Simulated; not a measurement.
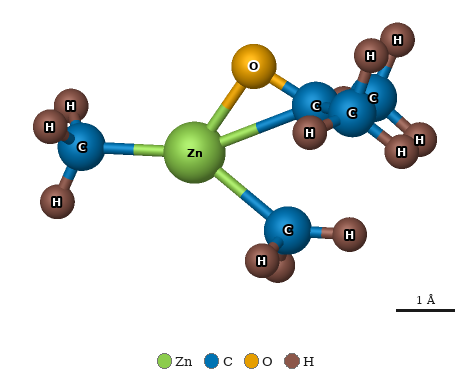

Fig. 1: The starting structure (ball-and-stick view, seen at a tilt). Sticks mark near contacts. Bond lengths as drawn: C–C 1.52 Å, C–H 1.08 to 1.10 Å, C–O 1.27 Å, C–Zn 2.00 to 2.34 Å and O–Zn 1.90 Å.

## Geometry relaxation of C$_{5}$H$_{12}$OZn (part 1 of 2)

The run: geometry relaxation of C$_{5}$H$_{12}$OZn. Method and program: RKS PBE0-D4/def2-SVP.

The input holds or restrains some coordinates. Figures and captions count atoms from 1; the log counts them from 0 in places.

## The input
```yaml
crystal:
  periodic: [false, false, false]
  atoms:
    - {symbol: Zn, position_ang: [-0.924600, 0.037600, -1.058300]}
    - {symbol: C, position_ang: [-0.315900, -1.451600, 0.349900]}
    - {symbol: C, position_ang: [-2.221400, 0.434600, -2.529700]}
    - {symbol: O, position_ang: [0.131000, 1.367900, -0.205600]}
    - {symbol: C, position_ang: [0.696500, 0.523900, 0.563100]}
    - {symbol: C, position_ang: [0.461600, 0.690200, 2.051100]}
    - {symbol: C, position_ang: [2.097900, 0.078400, 0.191100]}
    - {symbol: H, position_ang: [-1.282000, -1.574500, 0.852900]}
    - {symbol: H, position_ang: [-0.220000, -2.251900, -0.396000]}
    - {symbol: H, position_ang: [0.424100, -1.706100, 1.097600]}
    - {symbol: H, position_ang: [-1.712600, 0.881700, -3.376200]}
    - {symbol: H, position_ang: [-2.963700, 1.146100, -2.184300]}
    - {symbol: H, position_ang: [-2.744000, -0.445800, -2.883700]}
    - {symbol: H, position_ang: [0.896100, -0.114600, 2.635100]}
    - {symbol: H, position_ang: [-0.602000, 0.765200, 2.260900]}
    - {symbol: H, position_ang: [0.928700, 1.630700, 2.346300]}
    - {symbol: H, position_ang: [2.448300, -0.749100, 0.799500]}
    - {symbol: H, position_ang: [2.142300, -0.194500, -0.861400]}
    - {symbol: H, position_ang: [2.759700, 0.931800, 0.347700]}
basis:
  gaussian: {orbitals: def2-SVP}
hamiltonian: {xc: pbe0, dispersion: d4}
relax: {f_tol: 0.04, max_steps: 150, escape_saddle: false, constraints: [{distance: [0, 3]}, {distance: [1, 4]}, {distance: [0, 1]}]}
```

Hardware: 5 CPU threads and a GPU, shared host.

Run as:
```bash
dft run in.yaml --threads 5 --pin off --events-out ev --progress --plain --max-ram 66560MiB --backend cuda --devices 0, --max-vram 37GiB
```

## The program's output
```
Functional definition: PBE0
  name "PBE0"
  cite "Adamo & Barone, J. Chem. Phys. 110, 6158 (1999) doi:10.1063/1.478522"
  cite "Perdew, Burke & Ernzerhof, Phys. Rev. Lett. 77, 3865 (1996) doi:10.1103/PhysRevLett.77.3865"
  parent pbe
  parameter a = 0.25
  parameter kappa = 0.804
  parameter beta = 0.06672455060314922
  exchange = (1 - a)*pbe_x(kappa = kappa, mu = beta*pi^2/3) + a*exact_x
  correlation = pbe_c(beta = beta)
1937 factors; integrals over basis functions are off by at most 3.1e-4 eV
mean field evaluation 1: about -55802.8439 eV, gradient 8.5e1 eV
mean field evaluation 2: about -55796.0196 eV, gradient 1.0e2 eV
mean field evaluation 4: about -55818.3965 eV, gradient 4.8e0 eV
mean field evaluation 8: about -55818.5535 eV, gradient 3.7e-1 eV
mean field evaluation 16: about -55818.5540 eV, gradient 1.3e-4 eV
mean field -55818.55395604 eV, -2051.2940227096 hartree, gradient 2.1e-5 eV, S^2 0.000000; 0 other end points of the search recorded, 0 dependent functions left out
the calculation of the forces begins
reference -55818.55399436 eV, -2051.2940241180 hartree; 40, 40 occupied and 135, 135 virtual orbitals, 1937 factors
relax step   1: F+E_penalty+E_count = -55818.92152218 eV  Δ(F+E_penalty+E_count) = +0.000e0 eV  max|allowed force component| = 7.402e-1 eV/Å  Δτ_max = 0.0000 Å  (30 SCF iters, accepted)
  distance Zn 0 - O 3 held at 1.900286 Å   reaction = -1.0425e0 eV/Å
  distance C 1 - C 4 held at 2.230024 Å   reaction = -4.4410e-1 eV/Å
  distance Zn 0 - C 1 held at 2.138050 Å   reaction = -2.9292e-2 eV/Å
these checks for a lower state are left out or cut short: starts, cluster_reference, orbital_swaps, neighbouring_geometries, increment
1937 factors; integrals over basis functions are off by at most 3.3e-4 eV
mean field -55818.62188412 eV, -2051.2965190206 hartree, gradient 2.6e-5 eV, S^2 0.000000; 0 other end points of the search recorded, 0 dependent functions left out
[... from here on the field's lines of each further geometry are left out, up to the last ...]
relax step   2: F+E_penalty+E_count = -55818.99187313 eV  Δ(F+E_penalty+E_count) = -7.035e-2 eV  max|allowed force component| = 3.166e-1 eV/Å  Δτ_max = 0.0807 Å  (31 SCF iters, accepted)
relax step   3: F+E_penalty+E_count = -55819.01448713 eV  Δ(F+E_penalty+E_count) = -2.261e-2 eV  max|allowed force component| = 1.450e-1 eV/Å  Δτ_max = 0.0686 Å  (32 SCF iters, accepted)
relax step   4: F+E_penalty+E_count = -55819.02256311 eV  Δ(F+E_penalty+E_count) = -8.076e-3 eV  max|allowed force component| = 1.549e-1 eV/Å  Δτ_max = 0.0591 Å  (32 SCF iters, accepted)
relax step   5: F+E_penalty+E_count = -55819.03175133 eV  Δ(F+E_penalty+E_count) = -9.188e-3 eV  max|allowed force component| = 8.696e-2 eV/Å  Δτ_max = 0.0756 Å  (32 SCF iters, accepted)
relax step   6: F+E_penalty+E_count = -55819.03596480 eV  Δ(F+E_penalty+E_count) = -4.213e-3 eV  max|allowed force component| = 1.349e-1 eV/Å  Δτ_max = 0.0871 Å  (31 SCF iters, accepted)
relax step   7: F+E_penalty+E_count = -55819.03675222 eV  Δ(F+E_penalty+E_count) = -7.874e-4 eV  max|allowed force component| = 8.927e-2 eV/Å  Δτ_max = 0.0455 Å  (32 SCF iters, accepted)
the calculation of the forces begins
reference -55818.66858202 eV, -2051.2982351369 hartree; 40, 40 occupied and 135, 135 virtual orbitals, 1937 factors
relax step   8: F+E_penalty+E_count = -55819.03875970 eV  Δ(F+E_penalty+E_count) = -2.007e-3 eV  max|allowed force component| = 2.228e-2 eV/Å  Δτ_max = 0.0275 Å  (33 SCF iters, accepted)
  distance Zn 0 - O 3 held at 1.900286 Å   reaction = -6.2853e-1 eV/Å
  distance C 1 - C 4 held at 2.230024 Å   reaction = +2.8272e-2 eV/Å
  distance Zn 0 - C 1 held at 2.138050 Å   reaction = -1.5467e-1 eV/Å
```

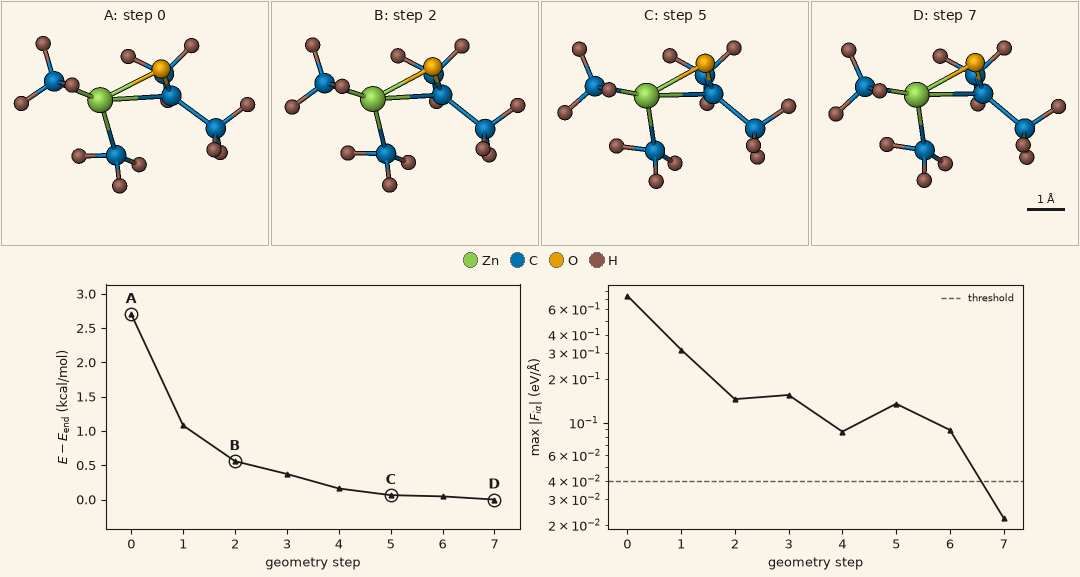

Fig. 2: Frames of the restrained relaxation (ball-and-stick view, seen at a tilt) above the curves, on which the letters mark them (the first geometry is step 0 here and step 1 in the log).

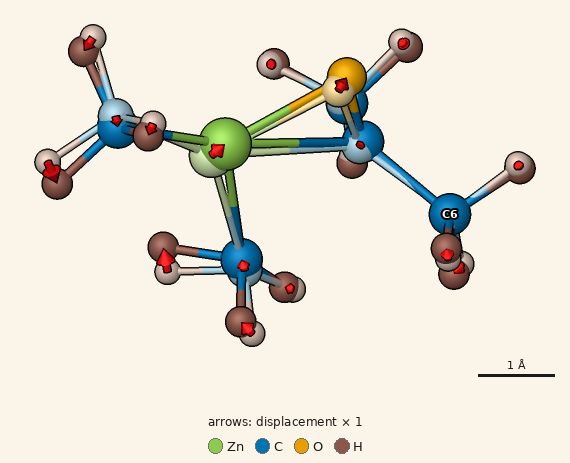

Fig. 3: Start (faint) and end (solid) with the displacements as red arrows, at true length (ball-and-stick view, seen at a tilt). The two geometries are laid on each other by the best rigid fit. H13 moves most after the best rigid fit: 0.36 Å. Largest moves by element: H 0.36 Å, Zn 0.26 Å, O 0.23 Å, C 0.16 Å. Among the contacts that change: Zn1–C3 2.001 → 1.949 Å, O4–C5 1.274 → 1.292 Å, C3–H11 1.084 → 1.101 Å, Zn1–C5 2.344 → 2.331 Å. Among the angles that change: C3–Zn1–C5 156.3° → 171.5°, C2–Zn1–C3 143.8° → 128.8°, C3–Zn1–O4 123.4° → 137.9°. The energy falls by 2.70 kcal/mol in 7 geometry steps. The largest force component left free by the constraints goes from 0.74 to 0.022 eV/Å. (Atoms are counted from 1 in the order of the input.)

```
1937 factors; integrals over basis functions are off by at most 3.4e-4 eV
mean field -55818.66854426 eV, -2051.2982337493 hartree, gradient 1.6e-5 eV, S^2 0.000000; 1 other end points of the search recorded, 0 dependent functions left out
the calculation of the forces begins
reference -55818.66858202 eV, -2051.2982351369 hartree; 40, 40 occupied and 135, 135 virtual orbitals, 1937 factors
Total energy: -55819.03879746 eV, -2051.3118403033 hartree
Atom 0 at    -0.909894     0.292641    -1.015433 Å, force    -0.454542    -0.274344    -0.359551 eV/Å
Atom 1 at    -0.322314    -1.345924     0.225984 Å, force     0.050130    -0.091597     0.091745 eV/Å
Atom 2 at    -2.265373     0.339959    -2.415599 Å, force    -0.002795    -0.000672    -0.000619 eV/Å
Atom 3 at     0.327033     1.489846    -0.210575 Å, force     0.407588     0.400162     0.258963 eV/Å
Atom 4 at     0.777694     0.563345     0.569029 Å, force     0.008338    -0.040451     0.007144 eV/Å
Atom 5 at     0.426829     0.687426     2.030138 Å, force     0.000876     0.002828    -0.000917 eV/Å
Atom 6 at     2.155544     0.035637     0.253507 Å, force    -0.002992     0.008629     0.002102 eV/Å
Atom 7 at    -1.341491    -1.497254     0.627648 Å, force    -0.001086    -0.001874     0.001195 eV/Å
Atom 8 at    -0.190320    -2.006875    -0.651078 Å, force     0.006163    -0.004432    -0.006684 eV/Å
Atom 9 at     0.367872    -1.718612     0.989972 Å, force     0.004137    -0.001506     0.005722 eV/Å
Atom 10 at    -1.833702     0.699568    -3.362864 Å, force    -0.000323     0.003016    -0.003031 eV/Å
Atom 11 at    -3.083801     1.025200    -2.143672 Å, force    -0.001888    -0.000625    -0.001013 eV/Å
Atom 12 at    -2.698196    -0.656545    -2.592557 Å, force    -0.003735    -0.000052     0.000543 eV/Å
Atom 13 at     0.711086    -0.189808     2.625016 Å, force    -0.000410     0.001246     0.000747 eV/Å
Atom 14 at    -0.644027     0.894503     2.153381 Å, force    -0.001854     0.000801     0.003646 eV/Å
Atom 15 at     0.979287     1.565027     2.408443 Å, force    -0.002193     0.000971    -0.001266 eV/Å
Atom 16 at     2.443398    -0.832483     0.860135 Å, force    -0.004576     0.001624     0.000433 eV/Å
Atom 17 at     2.242794    -0.207279    -0.813588 Å, force    -0.001900     0.000536     0.001985 eV/Å
Atom 18 at     2.857582     0.861629     0.462112 Å, force     0.001062    -0.004260    -0.001146 eV/Å
Dipole moment:     0.281075    -0.241438     0.364348 e Å
```

## Trajectory as extended XYZ (Å, eV, eV/Å), 8 frames, from step=1 to step=8
```
19
Properties=species:S:1:pos:R:3:forces:R:3 step=1 energy=-55818.92152
Zn   -0.9246    0.0376   -1.0583   -0.9690  -0.4166  -0.7270
C    -0.3159   -1.4516    0.3499   -0.2482  -0.0128  -0.2898
C    -2.2214    0.4346   -2.5297    0.6504  -0.4258   0.7402
O     0.1310    1.3679   -0.2056    0.4146   0.8764   0.1871
C     0.6965    0.5239    0.5631    0.7302   0.4165   0.5069
C     0.4616    0.6902    2.0511   -0.1751  -0.3322  -0.5513
C     2.0979    0.0784    0.1911   -0.5828  -0.0989  -0.0292
H    -1.2820   -1.5745    0.8529   -0.3241  -0.0112   0.1028
H    -0.2200   -2.2519   -0.3960   -0.0071  -0.1676  -0.2702
H     0.4241   -1.7061    1.0976    0.3977  -0.0133   0.3316
H    -1.7126    0.8817   -3.3762    0.3723   0.2542  -0.4236
H    -2.9637    1.1461   -2.1843   -0.3612   0.3967   0.2783
H    -2.7440   -0.4458   -2.8837   -0.2745  -0.5269  -0.1661
H     0.8961   -0.1146    2.6351    0.1646  -0.3167   0.2714
H    -0.6020    0.7652    2.2609   -0.3882   0.0648   0.0885
H     0.9287    1.6307    2.3463    0.1838   0.3594   0.0179
H     2.4483   -0.7491    0.7995    0.1711  -0.3396   0.2260
H     2.1423   -0.1945   -0.8614    0.0625  -0.0628  -0.3453
H     2.7597    0.9318    0.3477    0.1831   0.3564   0.0518
```

Timing: the PBE0-D4/def2-SVP run behind this (19 atoms in its input) took 24 s (wall time) on one NVIDIA H100 GPU, with 5 threads of AMD EPYC 7R13. The machine and GPU were shared, so the time is rough. The program was a development build.
